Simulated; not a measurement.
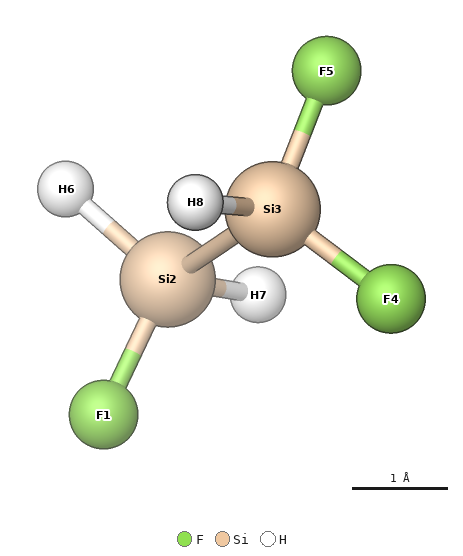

Fig. 1: The starting structure (ball-and-stick view, seen at a tilt; atoms are numbered from 1 in the order of the input). Bond lengths as drawn: F–Si 1.59 to 1.60 Å, H–Si 1.48 Å and Si–Si 2.36 Å.

**Run report: Si₂H₃F₃, molecular dynamics (part 1 of 2)**

Si₂H₃F₃, SMILES F[SiH2][SiH](F)F, computed with RKS BLYP/6-31G*.

The geometry comes from this level: PBE0-D4/def2-TZVP. Figures and captions count atoms from 1; the log counts them from 0 in places.

Input file:
```yaml
crystal:
  periodic: [false, false, false]
  atoms:
    - {symbol: F, position_ang: [-2.172565, 0.648803, -0.087723]}
    - {symbol: Si, position_ang: [-0.614950, 1.005687, 0.054083]}
    - {symbol: Si, position_ang: [0.619279, -0.998510, -0.024056]}
    - {symbol: F, position_ang: [0.517362, -1.637983, -1.477730]}
    - {symbol: F, position_ang: [2.149198, -0.630389, 0.227285]}
    - {symbol: H, position_ang: [-0.412001, 1.688004, 1.357204]}
    - {symbol: H, position_ang: [-0.233426, 1.913149, -1.056302]}
    - {symbol: H, position_ang: [0.239203, -2.045861, 0.951339]}
basis:
  gaussian: {orbitals: "6-31G*"}
hamiltonian: {xc: {name: BLYP}}
md: {timestep: 1 fs, n_steps: 30, ensemble: nve, temperature: 500, initial_velocities: maxwell_boltzmann, seed: 763}
```

Machine: 4 threads of AMD EPYC, 23 GiB of memory available, shared host.

Launch command:
```bash
dft run in.yaml --threads 4 --pin off --events-out ev --progress --plain --max-ram 10444MiB
```

What the program printed:
```
Functional definition: BLYP
  name "BLYP"
  cite "Becke, Phys. Rev. A 38, 3098 (1988) doi:10.1103/PhysRevA.38.3098"
  cite "Lee, Yang & Parr, Phys. Rev. B 37, 785 (1988) doi:10.1103/PhysRevB.37.785"
  parameter beta = 0.0042
  parameter a = 0.04918
  parameter b = 0.132
  parameter c = 0.2533
  parameter d = 0.349
  exchange = b88_x(beta = beta)
  correlation = lyp_c(a = a, b = b, c = c, d = d)
924 factors; their error is unknown
mean field evaluation 1: about -23952.8749 eV, gradient 5.2e1 eV
mean field evaluation 2: about -23939.9650 eV, gradient 1.1e2 eV
mean field evaluation 4: about -23956.9292 eV, gradient 2.6e0 eV
mean field evaluation 8: about -23956.9447 eV, gradient 4.7e-2 eV
mean field evaluation 16: about -23956.8578 eV, gradient 4.2e-5 eV
mean field -23956.85782648 eV, -880.3982865816 hartree, gradient 4.2e-5 eV, S^2 0.000000; 0 other end points of the search recorded, 0 dependent functions left out
the calculation of the forces begins
reference -23956.85816554 eV, -880.3982990417 hartree; 29, 29 occupied and 60, 60 virtual orbitals, 924 factors
md step     0: t =     0.00 fs  T =   500.0 K  F+E_penalty+E_count = -23956.85782648 eV  E_kin = 0.387780 eV  conserved = -23956.47004648 eV  (25 SCF iters)
these checks for a lower state are left out or cut short: starts, cluster_reference, orbital_swaps, neighbouring_geometries, increment
924 factors; their error is unknown
mean field -23956.84702451 eV, -880.3978896165 hartree, gradient 1.4e-5 eV, S^2 0.000000; 0 other end points of the search recorded, 0 dependent functions left out
the calculation of the forces begins
reference -23956.84736358 eV, -880.3979020771 hartree; 29, 29 occupied and 60, 60 virtual orbitals, 924 factors
md step     1: t =     1.00 fs  T =   487.5 K  F+E_penalty+E_count = -23956.84702451 eV  E_kin = 0.378118 eV  conserved = -23956.46890653 eV  (26 SCF iters)
[... from here on the SCF iterations and repeated set-up lines of each step are left out, up to the last step ...]
md step     2: t =     2.00 fs  T =   439.3 K  F+E_penalty+E_count = -23956.80779294 eV  E_kin = 0.340738 eV  conserved = -23956.46705466 eV  (27 SCF iters)
md step     3: t =     3.00 fs  T =   388.6 K  F+E_penalty+E_count = -23956.76716364 eV  E_kin = 0.301355 eV  conserved = -23956.46580848 eV  (29 SCF iters)
md step     4: t =     4.00 fs  T =   359.1 K  F+E_penalty+E_count = -23956.74414280 eV  E_kin = 0.278499 eV  conserved = -23956.46564393 eV  (28 SCF iters)
md step     5: t =     5.00 fs  T =   355.4 K  F+E_penalty+E_count = -23956.74179943 eV  E_kin = 0.275616 eV  conserved = -23956.46618345 eV  (28 SCF iters)
md step     6: t =     6.00 fs  T =   367.6 K  F+E_penalty+E_count = -23956.75201464 eV  E_kin = 0.285124 eV  conserved = -23956.46689104 eV  (28 SCF iters)
md step     7: t =     7.00 fs  T =   381.4 K  F+E_penalty+E_count = -23956.76335964 eV  E_kin = 0.295781 eV  conserved = -23956.46757911 eV  (29 SCF iters)
md step     8: t =     8.00 fs  T =   382.3 K  F+E_penalty+E_count = -23956.76472679 eV  E_kin = 0.296497 eV  conserved = -23956.46822951 eV  (27 SCF iters)
md step     9: t =     9.00 fs  T =   358.7 K  F+E_penalty+E_count = -23956.74672359 eV  E_kin = 0.278205 eV  conserved = -23956.46851838 eV  (27 SCF iters)
md step    10: t =    10.00 fs  T =   308.7 K  F+E_penalty+E_count = -23956.70713484 eV  E_kin = 0.239380 eV  conserved = -23956.46775512 eV  (28 SCF iters)
md step    11: t =    11.00 fs  T =   250.6 K  F+E_penalty+E_count = -23956.66023340 eV  E_kin = 0.194380 eV  conserved = -23956.46585322 eV  (29 SCF iters)
md step    12: t =    12.00 fs  T =   220.7 K  F+E_penalty+E_count = -23956.63563096 eV  E_kin = 0.171165 eV  conserved = -23956.46446608 eV  (29 SCF iters)
md step    13: t =    13.00 fs  T =   242.3 K  F+E_penalty+E_count = -23956.65339570 eV  E_kin = 0.187920 eV  conserved = -23956.46547603 eV  (28 SCF iters)
md step    14: t =    14.00 fs  T =   297.1 K  F+E_penalty+E_count = -23956.69844082 eV  E_kin = 0.230432 eV  conserved = -23956.46800869 eV  (28 SCF iters)
md step    15: t =    15.00 fs  T =   339.8 K  F+E_penalty+E_count = -23956.73303829 eV  E_kin = 0.263556 eV  conserved = -23956.46948185 eV  (28 SCF iters)
md step    16: t =    16.00 fs  T =   341.2 K  F+E_penalty+E_count = -23956.73350691 eV  E_kin = 0.264618 eV  conserved = -23956.46888872 eV  (28 SCF iters)
md step    17: t =    17.00 fs  T =   308.4 K  F+E_penalty+E_count = -23956.70640674 eV  E_kin = 0.239192 eV  conserved = -23956.46721520 eV  (26 SCF iters)
md step    18: t =    18.00 fs  T =   270.3 K  F+E_penalty+E_count = -23956.67550332 eV  E_kin = 0.209613 eV  conserved = -23956.46589049 eV  (28 SCF iters)
md step    19: t =    19.00 fs  T =   251.5 K  F+E_penalty+E_count = -23956.66064481 eV  E_kin = 0.195059 eV  conserved = -23956.46558567 eV  (28 SCF iters)
md step    20: t =    20.00 fs  T =   259.1 K  F+E_penalty+E_count = -23956.66701650 eV  E_kin = 0.200976 eV  conserved = -23956.46604099 eV  (29 SCF iters)
md step    21: t =    21.00 fs  T =   285.4 K  F+E_penalty+E_count = -23956.68808782 eV  E_kin = 0.221373 eV  conserved = -23956.46671438 eV  (28 SCF iters)
md step    22: t =    22.00 fs  T =   317.1 K  F+E_penalty+E_count = -23956.71331560 eV  E_kin = 0.245933 eV  conserved = -23956.46738308 eV  (29 SCF iters)
md step    23: t =    23.00 fs  T =   340.3 K  F+E_penalty+E_count = -23956.73197199 eV  E_kin = 0.263889 eV  conserved = -23956.46808294 eV  (27 SCF iters)
md step    24: t =    24.00 fs  T =   341.8 K  F+E_penalty+E_count = -23956.73367281 eV  E_kin = 0.265061 eV  conserved = -23956.46861178 eV  (29 SCF iters)
md step    25: t =    25.00 fs  T =   314.5 K  F+E_penalty+E_count = -23956.71218706 eV  E_kin = 0.243885 eV  conserved = -23956.46830156 eV  (28 SCF iters)
md step    26: t =    26.00 fs  T =   268.5 K  F+E_penalty+E_count = -23956.67494946 eV  E_kin = 0.208225 eV  conserved = -23956.46672445 eV  (28 SCF iters)
md step    27: t =    27.00 fs  T =   234.9 K  F+E_penalty+E_count = -23956.64724181 eV  E_kin = 0.182200 eV  conserved = -23956.46504201 eV  (28 SCF iters)
md step    28: t =    28.00 fs  T =   242.9 K  F+E_penalty+E_count = -23956.65374716 eV  E_kin = 0.188351 eV  conserved = -23956.46539603 eV  (29 SCF iters)
md step    29: t =    29.00 fs  T =   285.2 K  F+E_penalty+E_count = -23956.68894981 eV  E_kin = 0.221209 eV  conserved = -23956.46774050 eV  (29 SCF iters)
these checks for a lower state are left out or cut short: starts, cluster_reference, orbital_swaps, neighbouring_geometries, increment
924 factors; their error is unknown
mean field -23956.71842948 eV, -880.3931638366 hartree, gradient 1.5e-5 eV, S^2 0.000000; 0 other end points of the search recorded, 0 dependent functions left out
the calculation of the forces begins
reference -23956.71876715 eV, -880.3931762455 hartree; 29, 29 occupied and 60, 60 virtual orbitals, 924 factors
924 factors; their error is unknown
mean field evaluation 256: about -23956.7184 eV, gradient 2.8e-2 eV
mean field -23956.71842948 eV, -880.3931638366 hartree, gradient 1.4e-5 eV, S^2 0.000000; 1 other end points of the search recorded, 0 dependent functions left out
the calculation of the forces begins
reference -23956.71876715 eV, -880.3931762455 hartree; 29, 29 occupied and 60, 60 virtual orbitals, 924 factors
md step    30: t =    30.00 fs  T =   320.9 K  F+E_penalty+E_count = -23956.71842948 eV  E_kin = 0.248866 eV  conserved = -23956.46956342 eV  (26 SCF iters)
```

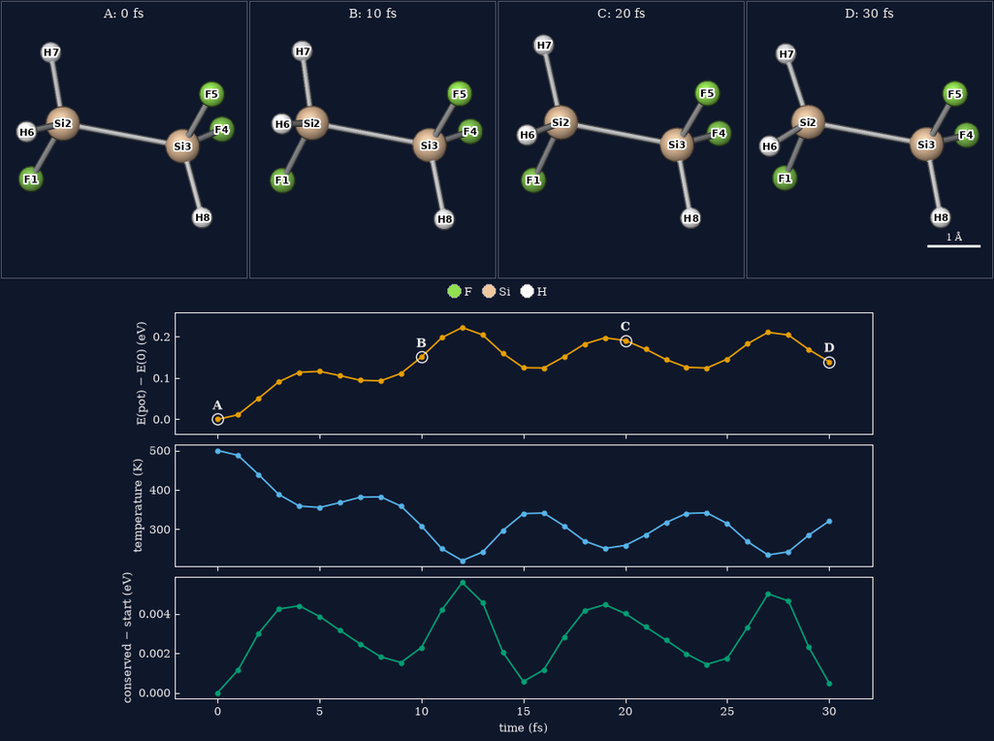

Fig. 2: Frames of the molecular dynamics (ball-and-stick, seen at a tilt) above the curves, on which the letters mark them. The trajectory kept here has 31 frames over 30 fs. The temperature starts at 500 K, ranges from 221 to 500 K and averages 295 K over the second half. The potential energy ends 0.139 eV above its first value. The conserved quantity stays within 0.0056 eV. After an unweighted best fit of the last frame on the first, the root-mean-square displacement is 0.14 Å.

```
Total energy: -23956.71876715 eV, -880.3931762455 hartree
Atom 0 at    -2.076915     0.536865    -0.147492 Å, force    -1.171603    -0.358091    -0.386347 eV/Å
Atom 1 at    -0.568506     1.041429     0.095377 Å, force    -0.320362    -0.269314     0.506987 eV/Å
Atom 2 at     0.610197    -0.955683    -0.053841 Å, force    -0.266535    -0.217676    -0.385365 eV/Å
Atom 3 at     0.386916    -1.702058    -1.502065 Å, force     0.447034     0.462964     0.441310 eV/Å
Atom 4 at     2.149656    -0.577466     0.279226 Å, force     0.369781    -0.263994    -0.242744 eV/Å
Atom 5 at    -0.633445     1.551542     1.491475 Å, force     0.513636     0.232930     0.195673 eV/Å
Atom 6 at    -0.295549     2.086029    -0.882381 Å, force     0.433985     0.588612    -0.420908 eV/Å
Atom 7 at     0.128954    -1.951400     0.928673 Å, force    -0.005937    -0.175431     0.291394 eV/Å
Dipole moment:     0.104569     0.185706     0.164147 e Å
```

Trajectory as extended XYZ (Å, eV, eV/Å), 31 frames, from step=0 to step=30:
```
8
Properties=species:S:1:pos:R:3:forces:R:3 step=0 time_fs=0.0 energy=-23956.85783 temperature=500.0
F    -2.1726    0.6488   -0.0877   -1.0858  -0.2367  -0.0981
Si   -0.6149    1.0057    0.0541    0.7265  -0.0270   0.0843
Si    0.6193   -0.9985   -0.0241   -0.7907   0.3172   0.6329
F     0.5174   -1.6380   -1.4777   -0.1207  -0.5013  -1.1221
F     2.1492   -0.6304    0.2273    1.1523   0.3056   0.2300
H    -0.4120    1.6880    1.3572    0.1042   0.1469   0.2122
H    -0.2334    1.9131   -1.0563    0.1378   0.1769  -0.1653
H     0.2392   -2.0459    0.9513   -0.1236  -0.1817   0.2261
8
Properties=species:S:1:pos:R:3:forces:R:3 step=1 time_fs=1.0 energy=-23956.84702 temperature=487.5
F    -2.1723    0.6421   -0.0914   -0.9174  -0.1310  -0.0463
Si   -0.6127    1.0057    0.0586    0.8511   0.1665  -0.8311
Si    0.6175   -0.9959   -0.0277   -0.6508   0.4678   0.6766
F     0.5124   -1.6394   -1.4764   -0.1114  -0.5478  -1.1977
F     2.1497   -0.6283    0.2302    1.0445   0.2795   0.1871
H    -0.3776    1.6794    1.3369    0.0600   0.3217   0.5750
H    -0.1992    1.9404   -1.0745   -0.1147  -0.2493   0.3288
H     0.2371   -2.0270    0.9529   -0.1613  -0.3074   0.3075
8
Properties=species:S:1:pos:R:3:forces:R:3 step=2 time_fs=2.0 energy=-23956.80779 temperature=439.3
F    -2.1726    0.6354   -0.0950   -0.7277  -0.0223   0.0106
Si   -0.6101    1.0059    0.0629    0.9155   0.3049  -1.5159
Si    0.6155   -0.9931   -0.0311   -0.5063   0.5486   0.7441
F     0.5073   -1.6411   -1.4757   -0.1006  -0.5794  -1.2381
F     2.1506   -0.6260    0.2333    0.9109   0.2466   0.1397
H    -0.3426    1.6738    1.3221    0.0140   0.4442   0.8364
H    -0.1660    1.9653   -1.0895   -0.3283  -0.5692   0.6883
H     0.2335   -2.0111    0.9574   -0.1776  -0.3735   0.3350
8
Properties=species:S:1:pos:R:3:forces:R:3 step=3 time_fs=3.0 energy=-23956.76716 temperature=388.6
F    -2.1732    0.6286   -0.0986   -0.5235   0.0855   0.0690
Si   -0.6072    1.0061    0.0666    0.9347   0.4253  -1.8891
Si    0.6134   -0.9901   -0.0343   -0.3684   0.5457   0.8466
F     0.5022   -1.6432   -1.4756   -0.0878  -0.5939  -1.2421
F     2.1521   -0.6236    0.2364    0.7581   0.2084   0.0887
H    -0.3075    1.6725    1.3152   -0.0534   0.4732   0.9233
H    -0.1360    1.9847   -1.0980   -0.4921  -0.7747   0.9073
H     0.2282   -1.9988    0.9651   -0.1675  -0.3695   0.2962
8
Properties=species:S:1:pos:R:3:forces:R:3 step=4 time_fs=4.0 energy=-23956.74414 temperature=359.1
F    -2.1741    0.6219   -0.1023   -0.3117   0.1891   0.1256
Si   -0.6040    1.0065    0.0697    0.9279   0.5536  -1.9452
Si    0.6111   -0.9869   -0.0372   -0.2423   0.4636   0.9792
F     0.4971   -1.6455   -1.4761   -0.0727  -0.5897  -1.2092
F     2.1539   -0.6211    0.2396    0.5926   0.1663   0.0351
H    -0.2729    1.6758    1.3173   -0.1559   0.3960   0.8171
H    -0.1107    1.9967   -1.0978   -0.6053  -0.8766   1.0016
H     0.2212   -1.9900    0.9757   -0.1327  -0.3025   0.1959
8
Properties=species:S:1:pos:R:3:forces:R:3 step=5 time_fs=5.0 energy=-23956.74180 temperature=355.4
F    -2.1751    0.6153   -0.1058   -0.0979   0.2862   0.1772
Si   -0.6005    1.0070    0.0721    0.8983   0.6780  -1.7424
Si    0.6088   -0.9835   -0.0397   -0.1269   0.3217   1.1223
F     0.4919   -1.6481   -1.4773   -0.0550  -0.5661  -1.1407
F     2.1561   -0.6185    0.2428    0.4210   0.1218  -0.0197
H    -0.2398    1.6828    1.3271   -0.2901   0.2366   0.5640
H    -0.0911    2.0004   -1.0880   -0.6689  -0.8844   0.9855
H     0.2130   -1.9841    0.9881   -0.0805  -0.1939   0.0538
8
Properties=species:S:1:pos:R:3:forces:R:3 step=6 time_fs=6.0 energy=-23956.75201 temperature=367.6
F    -2.1762    0.6088   -0.1093    0.1131   0.3756   0.2223
Si   -0.5967    1.0078    0.0739    0.8288   0.7552  -1.3638
Si    0.6064   -0.9801   -0.0419   -0.0181   0.1464   1.2492
F     0.4867   -1.6510   -1.4790   -0.0347  -0.5234  -1.0390
F     2.1584   -0.6159    0.2460    0.2494   0.0763  -0.0744
H    -0.2094    1.6921    1.3423   -0.4371   0.0398   0.2456
H    -0.0780    1.9955   -1.0687   -0.6803  -0.7989   0.8626
H     0.2041   -1.9800    1.0010   -0.0211  -0.0709  -0.1026
8
Properties=species:S:1:pos:R:3:forces:R:3 step=7 time_fs=7.0 energy=-23956.76336 temperature=381.4
F    -2.1772    0.6026   -0.1126    0.3172   0.4565   0.2605
Si   -0.5926    1.0089    0.0753    0.6929   0.7330  -0.8770
Si    0.6039   -0.9766   -0.0436    0.0887  -0.0372   1.3345
F     0.4815   -1.6542   -1.4813   -0.0120  -0.4631  -0.9077
F     2.1609   -0.6132    0.2491    0.0829   0.0312  -0.1272
H    -0.1833    1.7017    1.3599   -0.5735  -0.1512  -0.0620
H    -0.0714    1.9830   -1.0412   -0.6319  -0.6110   0.6258
H     0.1949   -1.9767    1.0130    0.0357   0.0417  -0.2469
8
Properties=species:S:1:pos:R:3:forces:R:3 step=8 time_fs=8.0 energy=-23956.76473 temperature=382.3
F    -2.1781    0.5965   -0.1158    0.5107   0.5285   0.2921
Si   -0.5882    1.0102    0.0763    0.4673   0.5695  -0.3184
Si    0.6016   -0.9731   -0.0449    0.1971  -0.2093   1.3598
F     0.4763   -1.6576   -1.4840    0.0129  -0.3872  -0.7516
F     2.1634   -0.6105    0.2522   -0.0744  -0.0126  -0.1769
H    -0.1626    1.7100    1.3769   -0.6816  -0.3074  -0.3097
H    -0.0708    1.9647   -1.0077   -0.5142  -0.3075   0.2633
H     0.1861   -1.9729    1.0226    0.0821   0.1261  -0.3587
```

The run behind this (8 atoms in its input) took 20 s on 4 threads of AMD EPYC 7B13. The machine was shared, and the program was a development build.
